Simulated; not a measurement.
**Be3N2 (P6_3/mmc): Rh_Be, q = +2**

How does the lattice of Be3N2 (P6_3/mmc) respond to Rh_Be at charge +2, and which states lie at the filling edge? The model is a cell of 120 host atoms with 1 Be taken out and 1 Rh put in.

Calculated with an electronic-structure code; plane-wave PAW DFT, PBEsol; relaxation and single points of a defect supercell at fixed charge in a uniform background.

### 1. The structure

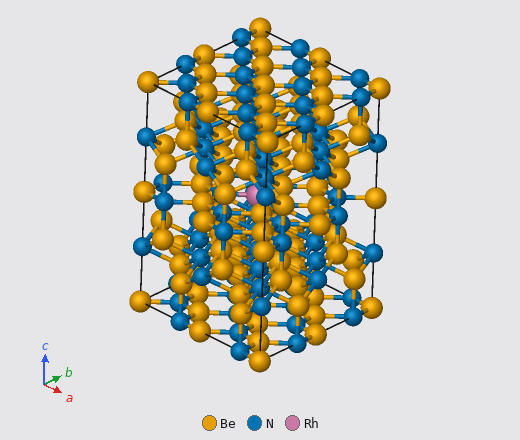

Start, viewed slightly off an axis; beryllium orange, nitrogen blue, rhodium pink. Some periodic images of atoms are drawn too.

The cell holds 120 atoms: 71 Be, 48 N and 1 Rh. Cell: a = 9.829 Å, b = 9.829 Å, c = 9.710 Å, α = 90.0°, β = 90.0°, γ = 120.0°. It derives from Be3N2 (space group P6_3/mmc). Nearest the centre at fractional (0.500, 0.500, 0.750): Rh106 at 0.00 Å, N118 at 1.64 Å, N119 at 1.64 Å, N30 at 1.64 Å, Be94 at 2.34 Å, Be97 at 2.34 Å, Be9 at 2.34 Å, Be6 at 2.34 Å. The cell carries charge +2.

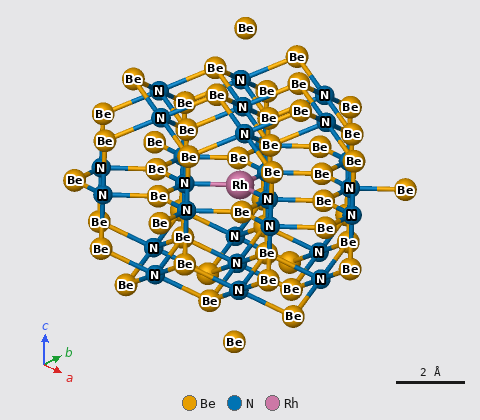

The atoms within 5 Å of the centre. Bonds to atoms that aren't drawn are left out.

The host's dielectric constants go in as inputs: (4.54, 4.54, 5.47) for the electrons alone, (11.71, 11.71, 32.82) with the ions, computed on the host (DFPT, PBEsol).

The cell's shortest repeat is 9.7 Å.

Spin is on, and the cell's moment is fixed at 3 μB.

### 2. Relaxation, PBEsol

Random displacements of about 0.05 Å break the site symmetry at the start, so that the relaxation can reach a distorted minimum if there is one. Forces are taken at one point at (¼, ¼, ¼). The cell holds 2 electrons fewer than the neutral one, with a uniform background that keeps it neutral on the whole. The moment is locked at 3 μB to get this spin state; other moments, where tried, are runs of their own.

Contents of qp2_M3.relax/input.yaml:

```yaml
crystal:
  lattice:
    - [8.51188336, 4.91433815, 0.0]
    - [-8.51188336, 4.91433815, 0.0]
    - [0.0, 0.0, 9.71005664]
  atoms:
    - { symbol: Be, position: [0.0, 0.33333333, 0.07824696] }
    - { symbol: Be, position: [0.16666667, 0.16666667, 0.07824696] }
    - { symbol: Be, position: [0.33333333, 0.0, 0.07824696] }
    - { symbol: Be, position: [0.0, 0.16666667, 0.57824696] }
    - { symbol: Be, position: [0.16666667, 0.0, 0.57824696] }
    - { symbol: Be, position: [0.33333333, 0.33333333, 0.57824696] }
    - { symbol: Be, position: [0.0, 0.16666667, 0.92175304] }
    - { symbol: Be, position: [0.16666667, 0.0, 0.92175304] }
    - { symbol: Be, position: [0.33333333, 0.33333333, 0.92175304] }
    - { symbol: Be, position: [0.0, 0.33333333, 0.42175304] }
    - { symbol: Be, position: [0.16666667, 0.16666667, 0.42175304] }
    - { symbol: Be, position: [0.33333333, 0.0, 0.42175304] }
    - { symbol: Be, position: [0.0, 0.0, 0.25] }
    - { symbol: Be, position: [0.16666667, 0.33333333, 0.25] }
    - { symbol: Be, position: [0.33333333, 0.16666667, 0.25] }
    - { symbol: Be, position: [0.0, 0.0, 0.75] }
    - { symbol: Be, position: [0.16666667, 0.33333333, 0.75] }
    - { symbol: Be, position: [0.33333333, 0.16666667, 0.75] }
    - { symbol: "N", position: [0.0, 0.0, 0.0] }
    - { symbol: "N", position: [0.16666667, 0.33333333, 0.0] }
    - { symbol: "N", position: [0.33333333, 0.16666667, 0.0] }
    - { symbol: "N", position: [0.0, 0.0, 0.5] }
    - { symbol: "N", position: [0.16666667, 0.33333333, 0.5] }
    - { symbol: "N", position: [0.33333333, 0.16666667, 0.5] }
    - { symbol: "N", position: [0.0, 0.33333333, 0.25] }
    - { symbol: "N", position: [0.16666667, 0.16666667, 0.25] }
    - { symbol: "N", position: [0.33333333, 0.0, 0.25] }
    - { symbol: "N", position: [0.0, 0.16666667, 0.75] }
    - { symbol: "N", position: [0.16666667, 0.0, 0.75] }
    - { symbol: "N", position: [0.33333333, 0.33333333, 0.75] }
    - { symbol: Be, position: [0.0, 0.83333333, 0.07824696] }
    - { symbol: Be, position: [0.16666667, 0.66666667, 0.07824696] }
    - { symbol: Be, position: [0.33333333, 0.5, 0.07824696] }
    - { symbol: Be, position: [0.0, 0.66666667, 0.57824696] }
    - { symbol: Be, position: [0.16666667, 0.5, 0.57824696] }
    - { symbol: Be, position: [0.33333333, 0.83333333, 0.57824696] }
    - { symbol: Be, position: [0.0, 0.66666667, 0.92175304] }
    - { symbol: Be, position: [0.16666667, 0.5, 0.92175304] }
    - { symbol: Be, position: [0.33333333, 0.83333333, 0.92175304] }
    - { symbol: Be, position: [0.0, 0.83333333, 0.42175304] }
    - { symbol: Be, position: [0.16666667, 0.66666667, 0.42175304] }
    - { symbol: Be, position: [0.33333333, 0.5, 0.42175304] }
    - { symbol: Be, position: [0.0, 0.5, 0.25] }
    - { symbol: Be, position: [0.16666667, 0.83333333, 0.25] }
    - { symbol: Be, position: [0.33333333, 0.66666667, 0.25] }
    - { symbol: Be, position: [0.0, 0.5, 0.75] }
    - { symbol: Be, position: [0.16666667, 0.83333333, 0.75] }
    - { symbol: Be, position: [0.33333333, 0.66666667, 0.75] }
    - { symbol: "N", position: [0.0, 0.5, 0.0] }
    - { symbol: "N", position: [0.16666667, 0.83333333, 0.0] }
    - { symbol: "N", position: [0.33333333, 0.66666667, 0.0] }
    - { symbol: "N", position: [0.0, 0.5, 0.5] }
    - { symbol: "N", position: [0.16666667, 0.83333333, 0.5] }
    - { symbol: "N", position: [0.33333333, 0.66666667, 0.5] }
    - { symbol: "N", position: [0.0, 0.83333333, 0.25] }
    - { symbol: "N", position: [0.16666667, 0.66666667, 0.25] }
    - { symbol: "N", position: [0.33333333, 0.5, 0.25] }
    - { symbol: "N", position: [0.0, 0.66666667, 0.75] }
    - { symbol: "N", position: [0.16666667, 0.5, 0.75] }
    - { symbol: "N", position: [0.33333333, 0.83333333, 0.75] }
    - { symbol: Be, position: [0.5, 0.33333333, 0.07824696] }
    - { symbol: Be, position: [0.66666667, 0.16666667, 0.07824696] }
    - { symbol: Be, position: [0.83333333, 0.0, 0.07824696] }
    - { symbol: Be, position: [0.5, 0.16666667, 0.57824696] }
    - { symbol: Be, position: [0.66666667, 0.0, 0.57824696] }
    - { symbol: Be, position: [0.83333333, 0.33333333, 0.57824696] }
    - { symbol: Be, position: [0.5, 0.16666667, 0.92175304] }
    - { symbol: Be, position: [0.66666667, 0.0, 0.92175304] }
    - { symbol: Be, position: [0.83333333, 0.33333333, 0.92175304] }
    - { symbol: Be, position: [0.5, 0.33333333, 0.42175304] }
    - { symbol: Be, position: [0.66666667, 0.16666667, 0.42175304] }
    - { symbol: Be, position: [0.83333333, 0.0, 0.42175304] }
    - { symbol: Be, position: [0.5, 0.0, 0.25] }
    - { symbol: Be, position: [0.66666667, 0.33333333, 0.25] }
    - { symbol: Be, position: [0.83333333, 0.16666667, 0.25] }
    - { symbol: Be, position: [0.5, 0.0, 0.75] }
    - { symbol: Be, position: [0.66666667, 0.33333333, 0.75] }
    - { symbol: Be, position: [0.83333333, 0.16666667, 0.75] }
    - { symbol: "N", position: [0.5, 0.0, 0.0] }
    - { symbol: "N", position: [0.66666667, 0.33333333, 0.0] }
    - { symbol: "N", position: [0.83333333, 0.16666667, 0.0] }
    - { symbol: "N", position: [0.5, 0.0, 0.5] }
    - { symbol: "N", position: [0.66666667, 0.33333333, 0.5] }
    - { symbol: "N", position: [0.83333333, 0.16666667, 0.5] }
    - { symbol: "N", position: [0.5, 0.33333333, 0.25] }
    - { symbol: "N", position: [0.66666667, 0.16666667, 0.25] }
    - { symbol: "N", position: [0.83333333, 0.0, 0.25] }
    - { symbol: "N", position: [0.5, 0.16666667, 0.75] }
    - { symbol: "N", position: [0.66666667, 0.0, 0.75] }
    - { symbol: "N", position: [0.83333333, 0.33333333, 0.75] }
    - { symbol: Be, position: [0.5, 0.83333333, 0.07824696] }
    - { symbol: Be, position: [0.66666667, 0.66666667, 0.07824696] }
    - { symbol: Be, position: [0.83333333, 0.5, 0.07824696] }
    - { symbol: Be, position: [0.5, 0.66666667, 0.57824696] }
    - { symbol: Be, position: [0.66666667, 0.5, 0.57824696] }
    - { symbol: Be, position: [0.83333333, 0.83333333, 0.57824696] }
    - { symbol: Be, position: [0.5, 0.66666667, 0.92175304] }
    - { symbol: Be, position: [0.66666667, 0.5, 0.92175304] }
    - { symbol: Be, position: [0.83333333, 0.83333333, 0.92175304] }
    - { symbol: Be, position: [0.5, 0.83333333, 0.42175304] }
    - { symbol: Be, position: [0.66666667, 0.66666667, 0.42175304] }
    - { symbol: Be, position: [0.83333333, 0.5, 0.42175304] }
    - { symbol: Be, position: [0.5, 0.5, 0.25] }
    - { symbol: Be, position: [0.66666667, 0.83333333, 0.25] }
    - { symbol: Be, position: [0.83333333, 0.66666667, 0.25] }
    - { symbol: Rh, position: [0.5, 0.5, 0.75], spin: 3.0 }
    - { symbol: Be, position: [0.66666667, 0.83333333, 0.75] }
    - { symbol: Be, position: [0.83333333, 0.66666667, 0.75] }
    - { symbol: "N", position: [0.5, 0.5, 0.0] }
    - { symbol: "N", position: [0.66666667, 0.83333333, 0.0] }
    - { symbol: "N", position: [0.83333333, 0.66666667, 0.0] }
    - { symbol: "N", position: [0.5, 0.5, 0.5] }
    - { symbol: "N", position: [0.66666667, 0.83333333, 0.5] }
    - { symbol: "N", position: [0.83333333, 0.66666667, 0.5] }
    - { symbol: "N", position: [0.5, 0.83333333, 0.25] }
    - { symbol: "N", position: [0.66666667, 0.66666667, 0.25] }
    - { symbol: "N", position: [0.83333333, 0.5, 0.25] }
    - { symbol: "N", position: [0.5, 0.66666667, 0.75] }
    - { symbol: "N", position: [0.66666667, 0.5, 0.75] }
    - { symbol: "N", position: [0.83333333, 0.83333333, 0.75] }
  host:
    repeats: [2, 2, 1]
    atoms:
      - { symbol: Be, position: [0.0, 0.66666667, 0.07824696] }
      - { symbol: Be, position: [0.33333333, 0.33333333, 0.07824696] }
      # ... 28 more atoms of the perfect host
total_charge: 2
basis:
  ecutwfc: 420
  xc_grid: 2
hamiltonian:
  xc: pbesol
kpoints:
  mp_grid: { grid: [1, 1, 1], shift: [0.25, 0.25, 0.25] }
magnetization:
  spin_polarized: true
  initial_magnetization: 3
  spin_locking: { lock_magnetization: hard }
scf:
  occupations: { method: fixed }
  max_iter: 80
output:
  forces: true
  charged_corrections:
    epsilon: [4.54, 4.54, 5.47]
    static_epsilon: [11.71, 11.71, 32.82]
    defect_position: [0.5, 0.5, 0.75]
relax:
  f_tol: 0.02
  max_steps: 80
  random_displacement: { amplitude: 0.05, seed: 7002 }
checkpoint:
  write: "../qp2_M3.relax.run"
  compress: false
  write_wavefunctions: true
  write_every: 100000
```

Run with:

```console
$ dft run input.yaml --threads 8 --pin off --max-ram 22609MiB --backend cpu --events-out ev --progress --plain --runs-dir out
```

Numbers of over 12 decimals in the logs are rounded to 6 here.

The program printed:

```text
[... repeated set-up lines and file paths are left out, and long positions are rounded to six places ...]
Engine: dft, aarch64-unknown-linux-gnu
Pseudopotentials: kind: paw
Pseudopotential: Be, paw, valence charge 2, recommended cutoff 420 eV (normal), Be.paw
Pseudopotential: N, paw, valence charge 5, recommended cutoff 420 eV (normal), N.paw
Pseudopotential: Rh, paw, valence charge 17, recommended cutoff 420 eV (normal), Rh.paw
Functional definition: PBEsol
  exchange = pbesol_x
  correlation = pbesol_c
Crystal: 120 atoms, lattice volume = 812.349 Å³
Basis set: ecut = 420 eV, 15933 PW (Γ), exchange–correlation on 144×144×144 points (8 copies of the dense FFT grid, shifted against one another)
Bands: 320, of which v1, the nominal top of the filled ones, is band 199 counted from 1 (198 counted from 0)
Symmetry: 1 space group operations
k-points: 1
Non-local potential: Be, projectors of the file, l = 0: 2, l = 1: 2, l = 2: 1
Non-local potential: N, projectors of the file, l = 0: 2, l = 1: 2, l = 2: 1
Non-local potential: Rh, projectors of the file, l = 0: 3, l = 1: 2, l = 2: 2, l = 3: 1
PAW form: soft (Blöchl's): semilocal exchange-correlation on the pseudo side does not see the compensation charge
PAW frozen core: Be, regenerated for the run's functional, and the local potential with it (the file was generated under x = pbe(κ = 0.804, μ = 0.219515), c = pbe(β = 0.066725))
PAW frozen core: N, regenerated for the run's functional, and the local potential with it (the file was generated under x = pbe(κ = 0.804, μ = 0.219515), c = pbe(β = 0.066725))
PAW frozen core: Rh, regenerated for the run's functional, and the local potential with it (the file was generated under x = pbe(κ = 0.804, μ = 0.219515), c = pbe(β = 0.066725))
PAW one-centre angular grid: Be, 110 points (default); XC on 64 Gauss nodes
PAW one-centre angular grid: N, 110 points (default); XC on 64 Gauss nodes
PAW one-centre angular grid: Rh, 590 points (default); XC on 64 Gauss nodes
Initial density: superposition of atomic densities (chi_scale 0.1, normalization cell, long waves kept (reshape's long-wave potential 0.23 eV rms))
Starting moments: Σ|m| = 3 μB on 1 of 120 sites
Initial wavefunctions: pseudopotential atomic-orbital guess
Functional: x = pbesol(κ = 0.804, μ = 0.123457), c = pbesol(β = 0.046)
SCF iter   1: F=—  HF=-31102.435108 eV  |F-HF|=—  |Δ(HF+E_count)|=         —  Δρ=6.57e-2 (↑6.57e-2 ↓6.34e-2)  dr2=1.46e2  dr2_m=1.58e0  M=3.000 μB ∫|m|=3.029 μB  β_m=0.30  ethr=3.10e-3  ⟨swp⟩=6.0  Hψ=2342  notcnv=0  defer=232
preconditioner: auto → Resta (q_TF=auto, 2.421 Å⁻¹)  ε∞=3.5  [insulator: Δε(μ)=0.086 eV  Ē_g=16.406 eV  n_scr=198 (ndim 8)  ℏωp=25.7 eV  f_vac=0.000  ε∞_Penn≈3.5]
spin=Collinear: Resta preconditioning applied to the charge; magnetization (m = ρ↑ − ρ↓) channel mixes plain (no charge-response kernel on spin).
SCF iter   2: F=—  HF=-31068.763049 eV  |F-HF|=—  |Δ(HF+E_count)|=    3.37e1  Δρ=3.50e-2 (↑3.39e-2 ↓3.50e-2)  dr2=3.78e1  dr2_m=1.18e0  M=3.000 μB ∫|m|=3.022 μB  β_m=0.44  ethr=3.10e-3  ⟨swp⟩=2.0  Hψ=1053  notcnv=0  defer=235
SCF iter   3: F=—  HF=-31058.994072 eV  |F-HF|=—  |Δ(HF+E_count)|=    9.77e0  Δρ=1.51e-2 (↑1.51e-2 ↓1.32e-2)  dr2=4.17e0  dr2_m=1.95e-1  M=3.000 μB ∫|m|=3.039 μB  β_m=0.55  ethr=3.10e-3  ⟨swp⟩=2.5  Hψ=1061  notcnv=0  defer=237
SCF iter   4: F=—  HF=-31058.840344 eV  |F-HF|=—  |Δ(HF+E_count)|=   1.54e-1  Δρ=1.71e-2 (↑5.11e-3 ↓1.71e-2)  dr2=5.28e0  dr2_m=4.52e-1  M=3.000 μB ∫|m|=3.050 μB  β_m=0.50  ethr=1.05e-3  ⟨swp⟩=3.0  Hψ=811  notcnv=0  defer=239
SCF iter   5: F=—  HF=-31058.592024 eV  |F-HF|=—  |Δ(HF+E_count)|=   2.48e-1  Δρ=6.60e-3 (↑2.70e-3 ↓6.60e-3)  dr2=1.16e0  dr2_m=4.74e-2  M=3.000 μB ∫|m|=3.079 μB  β_m=0.43  ethr=1.05e-3  ⟨swp⟩=2.5  Hψ=1058  notcnv=0  defer=237
[...]
Stability checked in part: among states of this total moment the steps that led to this state did not find it unstable. No probe was made; neither looks for a lower state of another moment (fixed_total_moment; see scf.lower_state_search)
Magnetization: 3.0000 μB (200.0000 up, 197.0000 down)
Absolute magnetization: 3.0940 μB (∫|ρ↑−ρ↓|, with the PAW one-centre terms)
Spin contamination: 0.0052 ħ² per cell (⟨S²⟩ above its minimum at these occupations)
Per-site moments (μB) at R_I (Å): [(0.000572782, 0.682861), (2.2526285015985237e-5, 0.678407), (0.000359116, 0.684408), [... 117 left out ...]
Free energy (F): -31065.511116 eV
Harris-Foulkes:  -31065.511116 eV  (|F-HF|=1.94e-8)
Internal energy: -31065.511116 eV  (E = F + TS)
E sigma→0 (E₀):  -31065.511116 eV
Fermi energy:    8.723790 (↑ 9.065877, ↓ 8.013247) eV
--- Per-component energies (eV) ---
  E_band       = 439.454868
  E_kinetic    = 8502.535665
  E_local      = -12955.902667  (includes V_loc(G=0)·N_el)
  E_nonlocal   = 2873.939856
  E_hartree    = 4399.584210
  E_xc         = -4519.826219
  E_vxc        = -5468.922492  (∫ρ·V_xc dr)
  E_paw        = -13487.046550  (= ΣΔE_a)
  E_vpaw       = -1311.370596  (= ΣTr[D̂ρ^β])
  E_aug_tail   = 0.005374  (compensation charges beyond the density's cutoff)
  E_ewald      = -15881.102453
  E_core_change = 2.301668  (= ΣΔE_core)
  E_smearing   = -0.000000  (= −TS)
  E_closure    = -0.000000  (closes the sum)
  E_deformation_potential = 38.031850  (in the stress; not in F)
  Σ components = -31065.511116   (vs F -31065.511116, Δ=0.00e0)
--- Forces (eV/Å), atoms counted from 1 ---
  atom   1  Be     0.00287737     0.00066928    -0.00526573
  atom   2  Be    -0.00160330     0.00154386     0.00015784
  [... 3 atoms left out ...]
  atom   6  Be     0.00034804     0.00598961    -0.00463117
  [... 2 atoms left out ...]
  atom   9  Be    -0.00064922    -0.00342782    -0.00934374
  [... 20 atoms left out ...]
  atom  30  N      0.01120238    -0.01526916     0.00666516
  [... 63 atoms left out ...]
  atom  94  Be     0.00419510    -0.00214963    -0.00146296
  atom  95  Be    -0.00796735    -0.00495824     0.00170466
  [... 1 atom left out ...]
  atom  97  Be    -0.00259240     0.00080809    -0.00192135
  atom  98  Be    -0.00012612     0.00014819    -0.00615622
  [... 7 atoms left out ...]
  atom 106  Rh    -0.00893319     0.00758303     0.00514871
  [... 11 atoms left out ...]
  atom 118  N      0.01601354     0.01706419    -0.00308842
  atom 119  N      0.00982026     0.00622583     0.00161811
  [... 1 atom left out ...]
  max |Σ_I F_I| component: 9.25e-5 eV/Å
--- Charged-cell corrections in eV (Makov–Payne, q = +2.000 e, ε = [11.710, 11.710, 32.820]) ---
  F (periodic)     = -31065.511116  (uncorrected; the corrections below are reported, never added to it)
  E_corr1          = +0.497151  (monopole, q²α_M/2ε̄L, of the cell on which ε is isotropic)
  F Makov-Payne    = -31065.013965  (F + E_corr1; no measured alignment; for a localised charge, not one spread in a band: unchecked)
  no potential alignment in this run, which stands beside a crystal: run the host's input off dft write-host-input, and read the two finished runs by dft place-levels (neither reads a slab, a wire or a sheet, whose cell leaves a vacuum)
--- Band table (eV) ---
  k-point 0 ↑: bands = ["-71.3510", "-39.8918", "-39.1493", "-39.0252", [... 312 left out ...] "19.8243", "19.8450", "19.9134", "19.9572"]
  k-point 0 ↓: bands = ["-70.2685", "-38.7560", "-38.1358", "-37.8669", [... 312 left out ...] "19.8413", "19.8906", "19.9379", "19.9744"]
--- Relaxed structure (10 steps of the walk, 7 accepted, 0 SCFs on fresh bases) ---
  F+E_penalty+E_count = -31065.51111639 eV   max|allowed force component| = 1.706e-2 eV/Å
  atoms:
    - { symbol: Be, position: [0.000173, 0.332324, 0.079942] }
    - { symbol: Be, position: [0.160788, 0.161610, 0.080999] }
    [... 3 atoms left out ...]
    - { symbol: Be, position: [0.319106, 0.322583, 0.569581] }
    [... 2 atoms left out ...]
    - { symbol: Be, position: [0.320114, 0.322577, 0.931325] }
    [... 20 atoms left out ...]
    - { symbol: N, position: [0.297169, 0.307032, 0.750216] }
    [... 63 atoms left out ...]
    - { symbol: Be, position: [0.499070, 0.673916, 0.575742] }
    - { symbol: Be, position: [0.680650, 0.502802, 0.569017] }
    [... 1 atom left out ...]
    - { symbol: Be, position: [0.500414, 0.674892, 0.925304] }
    - { symbol: Be, position: [0.679603, 0.502743, 0.931540] }
    [... 7 atoms left out ...]
    - { symbol: Rh, position: [0.500616, 0.478059, 0.750116] }
    [... 11 atoms left out ...]
    - { symbol: N, position: [0.499517, 0.678930, 0.750628] }
    - { symbol: N, position: [0.703452, 0.509419, 0.750031] }
    [... 1 atom left out ...]
[key lines of the parts left out:]
SCF converged after 8 iterations
```

It took 3.8 min on 8 threads of Arm Neoverse V2, shared host; peak memory 3.1 GiB.

Relaxation path:

```
step  energy less that of the first step (eV)  largest force component (eV/Å)
   1                                   0.0000                         10.3014
   2                                  -5.3755                          3.5935
   3                                  -6.9200                          1.1335
   4                                  -7.0487                          0.3204
   5                                  -6.9403                          1.4465
   6                                  -7.0347                          0.5228
   7                                  -7.0835                          0.0639
   8                                  -7.0848                          0.0673
   9                                  -7.0798                          0.1939
  10                                  -7.0857                          0.0171
```

Relaxation steps 5, 6, 9 were tried and not accepted.

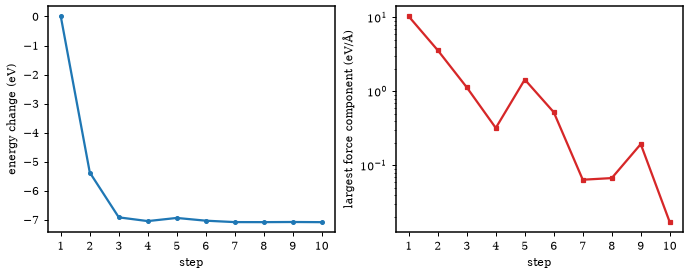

Energy and largest force along the relaxation.

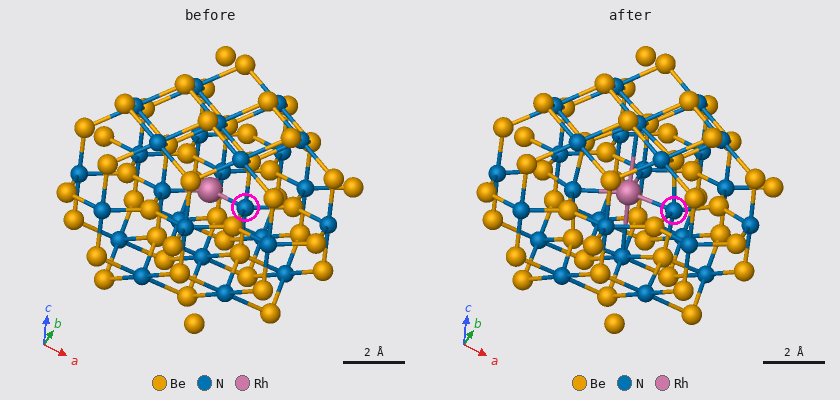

Before and after: the atoms that start within 5 Å of the centre. N119, which moves most, is ringed if it is among them. Bonds to atoms that aren't drawn are left out.

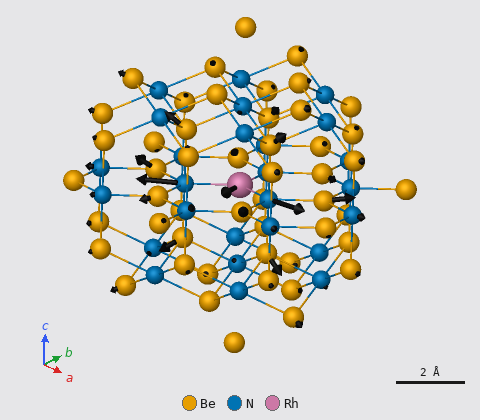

Displacements in the relaxation from the typed sites near the centre, exaggerated, the mean shift taken out; the longest in the cell stands for 0.33 Å. Bonds to atoms that aren't drawn are left out.

The atoms that moved most (Å, from the sites as typed, ahead of the random displacement, the mean shift of all atoms taken out):

| atom | dx | dy | dz | length |
| --- | --- | --- | --- | --- |
| N119 | 0.234 | 0.227 | -0.004 | 0.326 |
| N30 | -0.083 | -0.307 | -0.002 | 0.318 |
| Rh106 | 0.193 | -0.105 | -0.003 | 0.220 |
| Be17 | -0.134 | -0.114 | 0.033 | 0.179 |
| Be108 | 0.031 | 0.173 | 0.033 | 0.179 |
| Be95 | 0.096 | 0.083 | -0.094 | 0.158 |
| Be6 | -0.028 | -0.122 | -0.088 | 0.154 |
| Be9 | -0.020 | -0.118 | 0.089 | 0.149 |

The largest force component ends at 0.0171 eV/Å, within the tolerance of 0.02 eV/Å. The energy fell by 7.09 eV, counted from the randomly displaced start.

Neighbours of Rh106 at the end:

```
atom  distance (Å)
N119         1.859
 N30         1.861
N118         1.980
Be98         2.415
Be95         2.419
N112         2.419
 Be6         2.422
 Be9         2.422
N109         2.425
```

(Part 1 of 2 ends here.)

[Logs are printed without paths, hosts, clocks, repeated set-up lines and the standing remarks that a program may print on its own settings, such as how far it seeks lower states.]

[Hosts, paths, dates, database ids (printed as entryN), source tags and the programs' standing remarks are cut or masked in the printed files.]

[A defect's name tells the site on which it was built; relaxed atoms can leave that site.]

[For some hosts the program warned that the k-mesh of the response run may be too coarse for force constants and the static dielectric constant; such warnings are not shown here.]
